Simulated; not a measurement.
# V_Al in AlN (F-43m), charge −1

Aim: the structure, spin and electronic states of V_Al in AlN (F-43m) with charge −1. The model is a cell of 54 host atoms with 1 Al taken out.

Calculated with an electronic-structure code; plane-wave PAW DFT, r2SCAN; relaxation and single points of a defect supercell at fixed charge in a uniform background.

### Step 1. Starting point

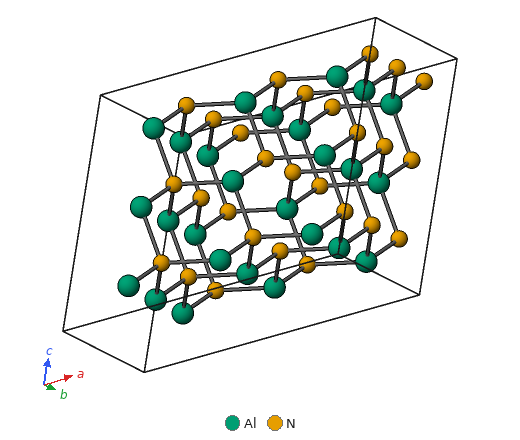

The cell as given, slightly off an axis (aluminium teal, nitrogen orange).

The cell holds 53 atoms: 26 Al and 27 N. Its edges and angles: a = 9.408 Å, b = 9.408 Å, c = 9.408 Å, α = 60.0°, β = 60.0°, γ = 60.0°. It derives from AlN (space group F-43m). Nearest the centre at fractional (0.333, 0.667, 0.667): N18 at 1.92 Å, N35 at 1.92 Å, N34 at 1.92 Å, N30 at 1.92 Å, Al23 at 3.14 Å, Al31 at 3.14 Å, Al5 at 3.14 Å, Al13 at 3.14 Å. The cell carries charge −1.

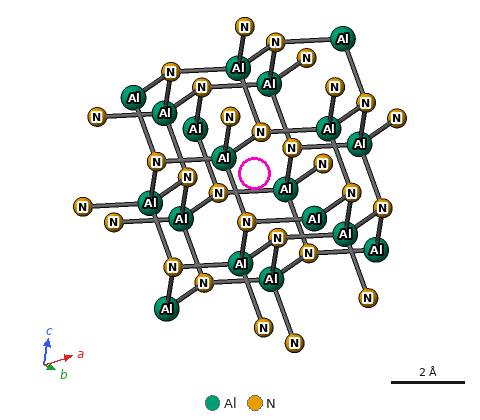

The atoms within 5 Å of the centre. A ring marks the centre wherever it is empty.

Structure file:

```xyz
53
Lattice="0.0000 6.6525 6.6525 6.6525 0.0000 6.6525 6.6525 6.6525 0.0000" Properties=species:S:1:pos:R:3 pbc="T T T"
Al    0.0000    0.0000    0.0000
N     1.1088    1.1088    1.1088
Al    2.2175    2.2175    0.0000
N     3.3263    3.3263    1.1088
Al    4.4350    4.4350    0.0000
N     5.5438    5.5438    1.1088
Al    2.2175    0.0000    2.2175
N     3.3263    1.1088    3.3263
Al    4.4350    2.2175    2.2175
N     5.5438    3.3263    3.3263
Al    6.6525    4.4350    2.2175
N     7.7613    5.5438    3.3263
Al    4.4350    0.0000    4.4350
N     5.5438    1.1088    5.5438
Al    6.6525    2.2175    4.4350
N     7.7613    3.3263    5.5438
Al    8.8700    4.4350    4.4350
N     9.9788    5.5438    5.5438
Al    0.0000    2.2175    2.2175
N     1.1088    3.3263    3.3263
Al    2.2175    4.4350    2.2175
N     3.3263    5.5438    3.3263
Al    4.4350    6.6525    2.2175
N     5.5438    7.7613    3.3263
Al    2.2175    2.2175    4.4350
N     3.3263    3.3263    5.5438
Al    4.4350    4.4350    4.4350
N     5.5438    5.5438    5.5438
Al    6.6525    6.6525    4.4350
N     7.7613    7.7613    5.5438
Al    4.4350    2.2175    6.6525
N     5.5438    3.3263    7.7613
Al    6.6525    4.4350    6.6525
N     7.7613    5.5438    7.7613
N     9.9788    7.7613    7.7613
Al    0.0000    4.4350    4.4350
N     1.1088    5.5438    5.5438
Al    2.2175    6.6525    4.4350
N     3.3263    7.7613    5.5438
Al    4.4350    8.8700    4.4350
N     5.5438    9.9788    5.5438
Al    2.2175    4.4350    6.6525
N     3.3263    5.5438    7.7613
Al    4.4350    6.6525    6.6525
N     5.5438    7.7613    7.7613
Al    6.6525    8.8700    6.6525
N     7.7613    9.9788    7.7613
Al    4.4350    4.4350    8.8700
N     5.5438    5.5438    9.9788
Al    6.6525    6.6525    8.8700
N     7.7613    7.7613    9.9788
Al    8.8700    8.8700    8.8700
N     9.9788    9.9788    9.9788
```

Screening for the image-charge correction: ε∞ = 4.64, ε0 = 8.51, computed on the host (DFPT, PBEsol, on the r2SCAN cell), and a cell off the functional's own equilibrium shifts the ionic part.

The relaxed host is scaled by +1.5 % along all axes; the dielectric constants are those of the unstrained host.

The cell's shortest repeat is 9.4 Å.

### Step 2. Relaxing the atoms, r2SCAN

Random displacements of about 0.05 Å break the site symmetry at the start, so that the relaxation can reach a distorted minimum if there is one. Forces are taken at one point at (¼, ¼, ¼). The cell holds 1 electron more than the neutral one, with a uniform background that keeps it neutral on the whole.

qm1.relax/input.yaml

```yaml
crystal:
  lattice:
    - [0.0, 2.2175009, 2.2175009]
    - [2.2175009, 0.0, 2.2175009]
    - [2.2175009, 2.2175009, 0.0]
  atoms:
    - { symbol: Al, position: [0.0, 0.0, 0.0] }
    - { symbol: "N", position: [0.25, 0.25, 0.25] }
  supercell: [3, 3, 3]
  defects: [{ vacancy: 34 }]
total_charge: -1
basis:
  ecutwfc: 500
  xc_grid: 2
hamiltonian:
  xc: r2scan
  pseudopotentials: { kind: paw, paw: { folder: soft_1 } }
kpoints:
  mp_grid: { grid: [1, 1, 1], shift: [0.25, 0.25, 0.25] }
scf:
  occupations: { method: fixed }
  max_iter: 80
output:
  forces: true
  charged_corrections: { epsilon: 4.64, static_epsilon: 8.51 }
relax:
  f_tol: 0.02
  max_steps: 80
  random_displacement: { amplitude: 0.05, seed: 6151 }
checkpoint:
  write: "../qm1.relax.run"
  compress: false
  write_wavefunctions: true
  write_every: 100000
```

Command:

```sh
> dft run input.yaml --threads 8 --pin off --max-ram 15073MiB --backend cpu --events-out ev --progress --plain --runs-dir out
```

Numbers of over 12 decimals in the logs are rounded to 6 here.

The program printed:

```text
[... repeated set-up lines and file paths are left out, and long positions are rounded to six places ...]
Engine: dft, x86_64-unknown-linux-gnu
Pseudopotentials: kind: paw
Pseudopotential: Al, paw, valence charge 3, recommended cutoff 500 eV (meta_gga), soft_1/Al.paw
Pseudopotential: N, paw, valence charge 5, recommended cutoff 500 eV (meta_gga), soft_1/N.paw
Functional definition: r2SCAN
  parameter k0 = 0.174
  parameter k1 = 0.065
  parameter a1 = 4.9479
  exchange = r2scan_x(k0 = k0, k1 = k1, a1 = a1)
  correlation = r2scan_c
Crystal: 53 atoms, lattice volume = 588.824 Å³
Basis set: ecut = 500 eV, 15065 PW (Γ), exchange–correlation on 144×144×144 points (8 copies of the dense FFT grid, shifted against one another)
Bands: 160, of which v1, the nominal top of the filled ones, is band 107 counted from 1 (106 counted from 0)
Symmetry: 1 space group operations
k-points: 1
Non-local potential: Al, projectors of the file, l = 0: 2, l = 1: 2, l = 2: 1
Non-local potential: N, projectors of the file, l = 0: 2, l = 1: 2, l = 2: 1
PAW form: soft (Blöchl's): semilocal exchange-correlation on the pseudo side does not see the compensation charge
PAW frozen core: Al, regenerated for the run's functional (the file was generated under x = pbe(κ = 0.804, μ = 0.219515), c = pbe(β = 0.066725))
PAW frozen core: N, regenerated for the run's functional (the file was generated under x = pbe(κ = 0.804, μ = 0.219515), c = pbe(β = 0.066725))
PAW one-centre angular grid: Al, 302 points (default); XC on 160 Gauss nodes
PAW one-centre angular grid: N, 302 points (default); XC on 160 Gauss nodes
Initial density: superposition of atomic densities (chi_scale 0.1, normalization cell, long waves kept (reshape's long-wave potential 0.13 eV rms))
Initial wavefunctions: pseudopotential atomic-orbital guess
Functional: x = r2scan, c = r2scan; τ floored in thin density (d = 2e-4 eV/Å³)
SCF iter   1: F=—  HF=-24527.935421 eV  |F-HF|=—  |Δ(HF+E_count)|=         —  Δρ=1.23e-1  dr2=1.14e2  dr2_τ=1.27e1  ethr=3.10e-3  ⟨swp⟩=5.0  Hψ=524  notcnv=0  defer=51
preconditioner: auto → Resta (q_TF=auto, 2.305 Å⁻¹)  ε∞=3.4  [insulator: Δε(μ)=0.096 eV  Ē_g=14.568 eV  n_scr=112 (ndim 8)  ℏωp=22.4 eV  f_vac=0.000  ε∞_Penn≈3.4]
SCF iter   2: F=—  HF=-24504.915428 eV  |F-HF|=—  |Δ(HF+E_count)|=    2.30e1  Δρ=6.08e-2  dr2=2.30e1  dr2_τ=3.47e0  ethr=3.10e-3  ⟨swp⟩=3.0  Hψ=286  notcnv=0  defer=48
SCF iter   3: F=—  HF=-24507.477137 eV  |F-HF|=—  |Δ(HF+E_count)|=    2.56e0  Δρ=4.90e-2  dr2=1.70e1  dr2_τ=1.86e0  ethr=3.10e-3  ⟨swp⟩=3.0  Hψ=281  notcnv=0  defer=50
SCF iter   4: F=—  HF=-24505.171554 eV  |F-HF|=—  |Δ(HF+E_count)|=    2.31e0  Δρ=3.07e-2  dr2=6.96e0  dr2_τ=2.79e-1  ethr=3.10e-3  ⟨swp⟩=2.0  Hψ=201  notcnv=0  defer=49
SCF iter   5: F=—  HF=-24507.749122 eV  |F-HF|=—  |Δ(HF+E_count)|=    2.58e0  Δρ=4.03e-2  dr2=1.43e1  dr2_τ=1.04e0  ethr=3.10e-3  ⟨swp⟩=3.0  Hψ=255  notcnv=0  defer=49
SCF iter   6: F=—  HF=-24506.611563 eV  |F-HF|=—  |Δ(HF+E_count)|=    1.14e0  Δρ=3.14e-2  dr2=9.28e0  dr2_τ=9.57e-2  ethr=3.10e-3  ⟨swp⟩=2.0  Hψ=115  notcnv=0  defer=48
SCF iter   7: F=—  HF=-24505.849152 eV  |F-HF|=—  |Δ(HF+E_count)|=   7.62e-1  Δρ=2.77e-2  dr2=7.44e0  dr2_τ=2.12e-1  ethr=3.10e-3  ⟨swp⟩=2.0  Hψ=170  notcnv=0  defer=49
SCF iter   8: F=—  HF=-24505.396606 eV  |F-HF|=—  |Δ(HF+E_count)|=   4.53e-1  Δρ=2.16e-2  dr2=4.33e0  dr2_τ=1.42e-1  ethr=3.10e-3  ⟨swp⟩=1.0  Hψ=112  notcnv=0  defer=48
SCF iter   9: F=—  HF=-24505.423353 eV  |F-HF|=—  |Δ(HF+E_count)|=   2.67e-2  Δρ=2.40e-2  dr2=5.66e0  dr2_τ=1.85e-1  ethr=2.02e-3  ⟨swp⟩=1.0  Hψ=168  notcnv=0  defer=48
[...]
SCF iter  73: F=—  HF=-24505.087777 eV  |F-HF|=—  |Δ(HF+E_count)|=   1.16e-6  Δρ=7.86e-4  dr2=5.94e-3  dr2_τ=1.82e-4  ethr=4.40e-7  ⟨swp⟩=1.0  Hψ=112  notcnv=0  defer=48  recentre
SCF iter  74: F=—  HF=-24505.087811 eV  |F-HF|=—  |Δ(HF+E_count)|=   3.40e-5  Δρ=4.28e-3  dr2=1.74e-1  dr2_τ=5.29e-3  ethr=4.40e-7  ⟨swp⟩=1.0  Hψ=112  notcnv=0  defer=48
SCF iter  75: F=—  HF=-24505.087780 eV  |F-HF|=—  |Δ(HF+E_count)|=   3.08e-5  Δρ=1.02e-3  dr2=9.76e-3  dr2_τ=7.11e-4  ethr=4.40e-7  ⟨swp⟩=1.0  Hψ=112  notcnv=0  defer=48
SCF iter  76: F=—  HF=-24505.087784 eV  |F-HF|=—  |Δ(HF+E_count)|=   4.10e-6  Δρ=8.19e-4  dr2=6.41e-3  dr2_τ=1.47e-4  ethr=4.40e-7  ⟨swp⟩=1.0  Hψ=112  notcnv=0  defer=48
SCF iter  77: F=—  HF=-24505.087778 eV  |F-HF|=—  |Δ(HF+E_count)|=   6.51e-6  Δρ=1.91e-4  dr2=3.22e-4  dr2_τ=1.22e-5  ethr=4.40e-7  ⟨swp⟩=1.0  Hψ=112  notcnv=0  defer=48
SCF iter  78: F=—  HF=-24505.087776 eV  |F-HF|=—  |Δ(HF+E_count)|=   1.64e-6  Δρ=4.44e-4  dr2=1.83e-3  dr2_τ=5.08e-5  ethr=1.51e-7  ⟨swp⟩=1.0  Hψ=276  notcnv=0  recentre
SCF iter  79: F=—  HF=-24505.087776 eV  |F-HF|=—  |Δ(HF+E_count)|=   1.25e-7  Δρ=7.20e-4  dr2=4.88e-3  dr2_τ=1.51e-4  ethr=1.51e-7  ⟨swp⟩=1.0  Hψ=276  notcnv=0
SCF iter  80: F=—  HF=-24505.087776 eV  |F-HF|=—  |Δ(HF+E_count)|=   5.12e-7  Δρ=9.27e-5  dr2=7.97e-5  dr2_τ=3.08e-6  ethr=1.51e-7  ⟨swp⟩=1.0  Hψ=276  notcnv=0
Error: did not converge after 80 iterations: dr2 = 7.97e-5 (threshold 1.00e-5), under the density mixer `msr1`, which `scf.mixing.algorithm: auto` chose by the deck's other keys (type `scf.mixing.algorithm: msr1` to keep it); [...]
```

Elapsed: 28 s, on 8 threads of AMD EPYC 7R43, shared host; peak memory 1.2 GiB.

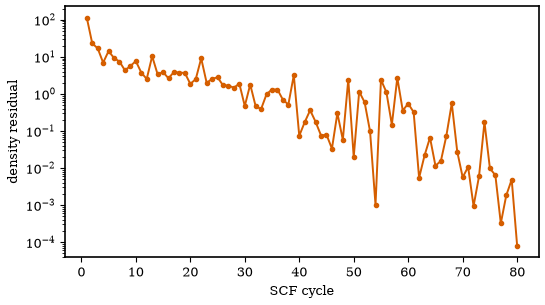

Residual by cycle in this run.

The run stopped without converging, so none of its numbers is a property of the system.

After 80 cycles the residual stands at 8.0e-5, still falling. The cap of 80 cycles in the input ended the loop.

The program's message: “Error: did not converge after 80 iterations: dr2 = 7.97e-5 (threshold 1.00e-5), under the density mixer `msr1`, which `scf.mixing.algorithm: auto` chose by the deck's other keys (type `scf.mixing.algo …”

[end of part 1 of 2]

[Logs are printed without paths, hosts, clocks, repeated set-up lines and the standing remarks that a program may print on its own settings, such as how far it seeks lower states.]

[Hosts, paths, dates, database ids (printed as entryN), source tags and the programs' standing remarks are cut or masked in the printed files.]

[A defect's name tells the site on which it was built; relaxed atoms can leave that site.]

[For some hosts the program warned that the k-mesh of the response run may be too coarse for force constants and the static dielectric constant; such warnings are not shown here.]
